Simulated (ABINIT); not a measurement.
**Completion of the band sum in GW: BN (P6_3/mmc)**

Can a closure trick stand in for empty bands in GW on BN (P6_3/mmc)?

Method: PBE and many-body steps on it, plane waves, in ABINIT 10.8.3.

**1. The structure**

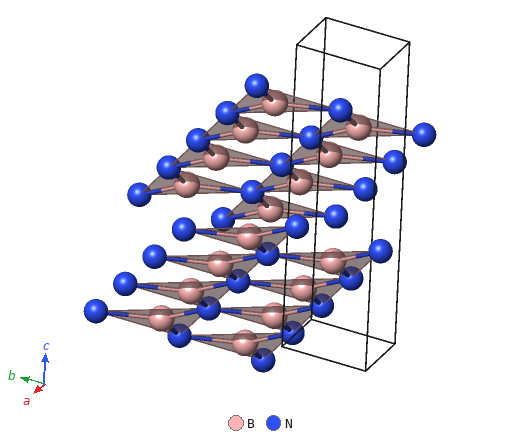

The starting structure, seen from a free direction (boron pink, nitrogen blue). 4×2×1 cells are drawn. Some periodic images of atoms are drawn too.

The cell and positions come from the Crystallography Open Database and are kept as given unless a step says otherwise.

**2. Empty states on the mesh, 6×6×4 mesh, 123 bands**

This step: ABINIT 10.8.3; DFT, PBE, plane waves, norm-conserving pseudopotentials.

The sums over transitions need many empty states on a uniform mesh; this step solves for them.

run.abi reads:

```
acell 3*1.0 Angstrom
rprim 
  2.503989999987 0.000000000003 0.000000000000
  -1.251994999996 2.168518950810 0.000000000000
  0.000000000000 0.000000000000 6.661200000000
ntypat 2
znucl 5 7
natom 4
typat 1 1 2 2
xred 
  0.333333333333 0.666666666667 0.250000000000
  0.666666666667 0.333333333333 0.750000000000
  0.333333333333 0.666666666667 0.750000000000
  0.666666666667 0.333333333333 0.250000000000
pp_dirpath "pseudos"
pseudos "B.upf, N.upf"
ecut 36
ngkpt 6 6 4
nshiftk 1
shiftk 0 0 0
kptopt 1
chksymbreak 0
irdden 1
istwfk *1
nband 123
prtvol 0
optdriver 6
gwr_task "HDIAGO"
paral_kgb 0
occopt 1
indata_prefix "in"
outdata_prefix "out"
tmpdata_prefix "tmp"
```

Run with:

```bash
$ OMP_NUM_THREADS=1 mpirun -n 8 abinit run.abi > log
```

The program printed:

```text
.Version 10.8.3 of ABINIT. v10.8.2 released Aug 2026.

 Symmetries : space group P6_3/m m c (#194); Bravais hP (primitive hexag.)
[... echo of the input left out ...]
== DATASET  1 ==================================================================
-   mpi_nproc: 8, omp_nthreads: 1 (-1 if OMP is not activated)

--- !DatasetInfo
iteration_state: {dtset: 1, }
dimensions: {natom: 4, nkpt: 21, mband: 123, nsppol: 1, nspinor: 1, nspden: 1, mpw: 2542, }
cutoff_energies: {ecut:  36.0, pawecutdg:  -1.0, }
[...]
Indirect band gap semiconductor
 Fundamental gap:     4.314 (eV)
   VBM:     2.782 (eV) at k: [ 3.3333E-01,  3.3333E-01,  5.0000E-01]
   CBM:     7.096 (eV) at k: [ 5.0000E-01,  0.0000E+00,  0.0000E+00]
 Direct gap:         4.670 (eV) at k: [ 3.3333E-01,  3.3333E-01,  5.0000E-01]

== END DATASET(S) ==============================================================
================================================================================

 -outvars: echo values of variables after computation  --------
           etotal      0.0000000000E+00
            nband         123
             nkpt          21
          spgroup         194
 [... the other variables as echoed above ...]

 Calculation completed.
```

It took 2 min on 8 MPI ranks of Arm Neoverse V1, shared host; peak memory 3.2 GiB; 14 min of CPU time.

This step gave:

- gap: 4.314 eV
- k of the valence top: 0.3333, 0.3333, 0.5
- k of the conduction bottom: 0.5, 0, 0
- least direct gap: 4.670 eV
- k points computed: 21
- lowest point of the top converged band, above the valence top: 107.8822 eV

On this mesh the gap is 4.314 eV.

The density comes from a self-consistent run that is not shown.

**3. Screening, 6×6×4 mesh, 115 bands, screening to 190.5 eV**

The RPA dielectric matrix is built and inverted for each q.

This step: RPA screening on PBE, plane waves, norm-conserving pseudopotentials.

Edit run.abi of step 2 so:

```diff
@@ -22,10 +22,11 @@
 chksymbreak 0
-irdden 1
 istwfk *1
-nband 123
-prtvol 0
-optdriver 6
-gwr_task "HDIAGO"
-paral_kgb 0
 occopt 1
+irdwfk 1
+optdriver 3
+nband 115
+ecuteps 7
+inclvkb 2
+awtr 1
+symchi 1
 indata_prefix "in"
```

The program printed:

```text
.Version 10.8.3 of ABINIT. v10.8.2 released Aug 2026.

 Symmetries : space group P6_3/m m c (#194); Bravais hP (primitive hexag.)
[... echo of the input left out ...]
== DATASET  1 ==================================================================
-   mpi_nproc: 8, omp_nthreads: 1 (-1 if OMP is not activated)

--- !DatasetInfo
iteration_state: {dtset: 1, }
dimensions: {natom: 4, nkpt: 21, mband: 115, nsppol: 1, nspinor: 1, nspden: 1, mpw: 2542, }
cutoff_energies: {ecut:  36.0, pawecutdg:  -1.0, }
electrons: {nelect:   1.60000000E+01, charge:   0.00000000E+00, occopt:   1.00000000E+00, tsmear:   1.00000000E-02, }

 SCREENING: Calculation of the susceptibility and dielectric matrices

 Based on a program developped by R.W. Godby, V. Olevano, G. Onida, and L. Reining.
 Incorporated in ABINIT by V. Olevano, G.-M. Rignanese, and M. Torrent.
.Using double precision arithmetic ; gwpc =  8

[... cell and pseudopotentials left out ...]
--------------------------------------------------------------------------------

 ==== K-mesh for the wavefunctions ====
 Number of points in the irreducible wedge :    21
[... list of points left out ...]
 Together with 24 symmetry operations and time-reversal symmetry
 yields   144 points in the full Brillouin Zone.

 ==== Q-mesh for the screening function ====
 Number of points in the irreducible wedge :    21
[... list of points left out ...]
 Together with 24 symmetry operations and time-reversal symmetry
 yields   144 points in the full Brillouin Zone.

 setmesh: FFT mesh size selected  =    15x   15x   50
          total number of points  =        11250

 vcoul_init : cutoff-mode = AUXILIARY_FUNCTION
 q-points for optical limit:   1
     1)      0.000010    0.000020    0.000030

- screening: taking advantage of time-reversal symmetry
- Maximum band index for partially occupied states nbvw = 8
- Remaining bands to be divided among processors   nbcw = 107
- Number of bands treated by each node ~13

 Number of electrons calculated from density =   16.0000; Expected =   16.0000
 average of density, n =  0.065550
 r_s =    1.5386
 omega_plasma =   24.6969 [eV]

 calculating chi0 at frequencies [eV] :
  1    0.000000E+00    0.000000E+00
  2    0.000000E+00    2.469694E+01

--------------------------------------------------------------------------------
  q-point number  1        q = ( 0.000000, 0.000000, 0.000000) [r.l.u.]
--------------------------------------------------------------------------------
[... chi0 elements left out ...]
 For q-point:  0.000010 0.000020 0.000030
  dielectric constant =   4.2250
  dielectric constant without local fields =   4.5496

  Average fulfillment of the sum rule on Im[epsilon] for q-point    1 :     86.86  [%]
[... wings left out ...]
  q-point number  2        q = ( 0.166667, 0.000000, 0.000000) [r.l.u.]
--------------------------------------------------------------------------------
[... chi0 elements left out ...]
  Average fulfillment of the sum rule on Im[epsilon] for q-point    2 :     91.97  [%]

 [... 19 further q-points ...]
```

Run time: 2 min. Hardware: 8 MPI ranks; peak memory 1.4 GiB; 13 min of CPU time.

Numbers from this step:

- ε∞ with local fields, on this mesh, along the program's q direction: 4.225
- the same without local fields: 4.550
- plasma frequency: 24.70 eV
- plane waves in the screening matrix: 213

Local fields lower ε∞ by 7 %. On a Γ-centred mesh this coarse the value itself is usually too large, while a short band sum pulls it down.

**4. 115 bands**

The self-energy is evaluated for the states that the input lists, and the levels follow from it, in one-shot runs by the linearised quasiparticle equation.

This step: G0W0 on PBE, plane waves, norm-conserving pseudopotentials.

Edit run.abi of step 3 so:

```diff
@@ -25,8 +25,19 @@
 irdwfk 1
-optdriver 3
+optdriver 4
 nband 115
+gwcalctyp 0
+ecutsigx 36
+symsigma 1
+nkptgw 3
+kptgw 
+  0.3333333333 0.3333333333 0.5000000000
+  0.5000000000 0.0000000000 0.0000000000
+  0.0000000000 0.0000000000 0.0000000000
+bdgw 
+  7 10
+  7 10
+  7 10
 ecuteps 7
-inclvkb 2
-awtr 1
-symchi 1
+irdscr 1
+ppmodel 1
 indata_prefix "in"
```

The program printed:

```text
.Version 10.8.3 of ABINIT. v10.8.2 released Aug 2026.

 Symmetries : space group P6_3/m m c (#194); Bravais hP (primitive hexag.)
[... echo of the input left out ...]
== DATASET  1 ==================================================================
-   mpi_nproc: 8, omp_nthreads: 1 (-1 if OMP is not activated)

--- !DatasetInfo
iteration_state: {dtset: 1, }
dimensions: {natom: 4, nkpt: 21, mband: 115, nsppol: 1, nspinor: 1, nspden: 1, mpw: 2542, }
cutoff_energies: {ecut:  36.0, pawecutdg:  -1.0, }
electrons: {nelect:   1.60000000E+01, charge:   0.00000000E+00, occopt:   1.00000000E+00, tsmear:   1.00000000E-02, }

 SIGMA: Calculation of the GW corrections

 Based on a program developped by R.W. Godby, V. Olevano, G. Onida, and L. Reining.
 Incorporated in ABINIT by V. Olevano, G.-M. Rignanese, and M. Torrent.
.Using double precision arithmetic ; gwpc =  8

[... cell and pseudopotentials left out ...]
--------------------------------------------------------------------------------

 ==== K-mesh for the wavefunctions ====
 Number of points in the irreducible wedge :    21
[... list of points left out ...]
 Together with 24 symmetry operations and time-reversal symmetry
 yields   144 points in the full Brillouin Zone.

 ==== Q-mesh for screening function ====
 Number of points in the irreducible wedge :    21
[... list of points left out ...]
 Together with 24 symmetry operations and time-reversal symmetry
 yields   144 points in the full Brillouin Zone.

 vcoul_init : cutoff-mode = AUXILIARY_FUNCTION
 q-points for optical limit:   1
     1)      0.000010    0.000020    0.000030
 setmesh: FFT mesh size selected  =    24x   24x   72
          total number of points  =        41472

 Number of electrons calculated from density =   16.0000; Expected =   16.0000
 average of density, n =  0.065550
 r_s =    1.5386
 omega_plasma =   24.6969 [eV]

 === KS Band Gaps ===
  >>>> For spin  1
   Minimum direct gap =   4.6696 [eV], located at k-point      :   0.3333  0.3333  0.5000
   Fundamental gap    =   4.3142 [eV], Top of valence bands at :   0.3333  0.3333  0.5000
                                       Bottom of conduction at :   0.5000  0.0000  0.0000
 SIGMA fundamental parameters:
 PLASMON POLE MODEL  1
 number of plane-waves for SigmaX                 2481
 number of plane-waves for SigmaC and W            213
 number of plane-waves for wavefunctions          2481
 number of bands                                   115
 number of independent spin polarizations            1
 number of spinorial components                      1
 number of k-points in IBZ                          21
 number of q-points in IBZ                          21
 number of symmetry operations                      24
 number of k-points in BZ                          144
 number of q-points in BZ                          144
 number of frequencies for dSigma/dE                 9
 frequency step for dSigma/dE [eV]                0.25
 number of omega for Sigma on real axis              0
 max omega for Sigma on real axis  [eV]           0.00
 zcut for avoiding poles [eV]                     0.10

 EPSILON^-1 parameters (SCR file):
 dimension of the eps^-1 matrix on file            213
 dimension of the eps^-1 matrix used               213
 number of plane-waves for wavefunctions          2481
 number of bands                                   115
 number of q-points in IBZ                          21
 number of frequencies                               2
 number of real frequencies                          1
 number of imag frequencies                          1

 matrix elements of self-energy operator (all in [eV])

 Perturbative Calculation

--- !SelfEnergy_ee
iteration_state: {dtset: 1, }
kpoint     : [   0.333,    0.333,    0.500, ]
spin       : 1
KS_gap     :    4.670
QP_gap     :    6.242
Delta_QP_KS:    1.573
data: !SigmaeeData |
     Band     E0 <VxcDFT>   SigX SigC(E0)      Z dSigC/dE  Sig(E)    E-E0       E
        7   2.782 -16.630 -19.896   2.406   0.805  -0.242 -17.322  -0.691   2.090
        8   2.782 -16.630 -19.896   2.406   0.805  -0.242 -17.322  -0.691   2.090
        9   7.451 -10.920  -5.627  -4.234   0.832  -0.201 -10.039   0.881   8.333
       10   7.451 -10.920  -5.627  -4.234   0.832  -0.201 -10.039   0.881   8.333

--- !SelfEnergy_ee
iteration_state: {dtset: 1, }
kpoint     : [   0.500,    0.000,    0.000, ]
spin       : 1
KS_gap     :    4.750
QP_gap     :    6.271
Delta_QP_KS:    1.521
data: !SigmaeeData |
     Band     E0 <VxcDFT>   SigX SigC(E0)      Z dSigC/dE  Sig(E)    E-E0       E
        7   1.355 -14.859 -18.586   2.532   0.805  -0.242 -15.821  -0.963   0.392
        8   2.345 -16.389 -19.872   2.537   0.803  -0.245 -17.149  -0.759   1.586
[...]
--- !SelfEnergy_ee
iteration_state: {dtset: 1, }
kpoint     : [   0.000,    0.000,    0.000, ]
spin       : 1
KS_gap     :    6.581
QP_gap     :    7.832
Delta_QP_KS:    1.251
data: !SigmaeeData |
     Band     E0 <VxcDFT>   SigX SigC(E0)      Z dSigC/dE  Sig(E)    E-E0       E
[...]
8   1.476 -18.428 -22.714   3.144   0.812  -0.232 -19.355  -0.926   0.549
        9   8.056  -8.607  -4.485  -3.743   0.854  -0.171  -8.283   0.325   8.381
       10  13.045 -13.671  -7.109  -4.862   0.803  -0.245 -12.306   1.365  14.410

== END DATASET(S) ==============================================================
================================================================================

 -outvars: echo values of variables after computation  --------
           etotal      0.0000000000E+00
            nband         115
             nkpt          21
          spgroup         194
 [... the other variables as echoed above ...]

 Calculation completed.
```

Elapsed: 30 s, on 8 MPI ranks; peak memory 1.6 GiB.

This step gave:

```
G0W0 gap on the points computed              : 5.767 eV
starting gap on the mesh                     : 4.314 eV
k of the valence top                         : 0.3333, 0.3333, 0.5
k of the conduction bottom                   : 0.5, 0, 0
Z at the valence top                         : 0.805
Z at the conduction bottom                   : 0.84
least direct G0W0 gap on the computed points : 6.243 eV
```

The gap on the mesh goes from 4.31 eV to 5.77 eV, a correction of +1.45 eV.

**5. Screening, 6×6×4 mesh, 17 bands, screening to 190.5 eV**

This step: RPA screening on PBE, plane waves, norm-conserving pseudopotentials.

Edit run.abi of step 4 so:

```diff
@@ -25,19 +25,8 @@
 irdwfk 1
-optdriver 4
-nband 115
-gwcalctyp 0
-ecutsigx 36
-symsigma 1
-nkptgw 3
-kptgw 
-  0.3333333333 0.3333333333 0.5000000000
-  0.5000000000 0.0000000000 0.0000000000
-  0.0000000000 0.0000000000 0.0000000000
-bdgw 
-  7 10
-  7 10
-  7 10
+optdriver 3
+nband 17
 ecuteps 7
-irdscr 1
-ppmodel 1
+inclvkb 2
+awtr 1
+symchi 1
 indata_prefix "in"
```

The program printed:

```text
.Version 10.8.3 of ABINIT. v10.8.2 released Aug 2026.

 Symmetries : space group P6_3/m m c (#194); Bravais hP (primitive hexag.)
[... echo of the input left out ...]
== DATASET  1 ==================================================================
-   mpi_nproc: 8, omp_nthreads: 1 (-1 if OMP is not activated)

--- !DatasetInfo
iteration_state: {dtset: 1, }
dimensions: {natom: 4, nkpt: 21, mband: 17, nsppol: 1, nspinor: 1, nspden: 1, mpw: 2542, }
cutoff_energies: {ecut:  36.0, pawecutdg:  -1.0, }
electrons: {nelect:   1.60000000E+01, charge:   0.00000000E+00, occopt:   1.00000000E+00, tsmear:   1.00000000E-02, }

 SCREENING: Calculation of the susceptibility and dielectric matrices

 Based on a program developped by R.W. Godby, V. Olevano, G. Onida, and L. Reining.
 Incorporated in ABINIT by V. Olevano, G.-M. Rignanese, and M. Torrent.
.Using double precision arithmetic ; gwpc =  8

[... cell and pseudopotentials left out ...]
--------------------------------------------------------------------------------

 ==== K-mesh for the wavefunctions ====
 Number of points in the irreducible wedge :    21
[... list of points left out ...]
 Together with 24 symmetry operations and time-reversal symmetry
 yields   144 points in the full Brillouin Zone.

 ==== Q-mesh for the screening function ====
 Number of points in the irreducible wedge :    21
[... list of points left out ...]
 Together with 24 symmetry operations and time-reversal symmetry
 yields   144 points in the full Brillouin Zone.

 setmesh: FFT mesh size selected  =    15x   15x   50
          total number of points  =        11250

 vcoul_init : cutoff-mode = AUXILIARY_FUNCTION
 q-points for optical limit:   1
     1)      0.000010    0.000020    0.000030

- screening: taking advantage of time-reversal symmetry
- Maximum band index for partially occupied states nbvw = 8
- Remaining bands to be divided among processors   nbcw = 9
- Number of bands treated by each node ~1

 Number of electrons calculated from density =   16.0000; Expected =   16.0000
 average of density, n =  0.065550
 r_s =    1.5386
 omega_plasma =   24.6969 [eV]

 calculating chi0 at frequencies [eV] :
  1    0.000000E+00    0.000000E+00
  2    0.000000E+00    2.469694E+01

--------------------------------------------------------------------------------
  q-point number  1        q = ( 0.000000, 0.000000, 0.000000) [r.l.u.]
--------------------------------------------------------------------------------
[... chi0 elements left out ...]
 For q-point:  0.000010 0.000020 0.000030
  dielectric constant =   4.1452
  dielectric constant without local fields =   4.4005

  Average fulfillment of the sum rule on Im[epsilon] for q-point    1 :     24.84  [%]
[... wings left out ...]
  q-point number  2        q = ( 0.166667, 0.000000, 0.000000) [r.l.u.]
--------------------------------------------------------------------------------
[... chi0 elements left out ...]
  Average fulfillment of the sum rule on Im[epsilon] for q-point    2 :     51.77  [%]

 [... 19 further q-points ...]
```

Run time: 13 s. Hardware: 8 MPI ranks; peak memory 0.9 GiB.

This step gave:

```yaml
eps_infinity_with_local_fields_on_this_mesh_along_the_program_s_q_direction: 4.145
the_same_without_local_fields: 4.401
plasma_frequency: 24.70 eV
plane_waves_in_the_screening_matrix: 213
```

[end of part 1 of 2]

[Paths, hosts, dates, memory and timing lines, banners, echoed tables and standing remarks are left out of the program output.]

[Logs are printed without paths, hosts, clocks, repeated set-up lines and the standing remarks that a program may print on its own settings, such as how far it seeks lower states.]

[Runs of the session that timed out or met a known fault of the program may be left out.]

[Hosts, paths, dates, database ids (printed as entryN), source tags and the programs' standing remarks are cut or masked in the printed files.]

[G0W0 gaps are taken among the corrected bands and points alone; a level outside them can change the order at an edge.]

[Where the unnamed code stands beside ABINIT at settings called matched, ABINIT's density can come from a denser mesh and the files from another edition; pairs whose starting gaps differed by over 0.03 eV were left out, so agreement reads better than it is.]
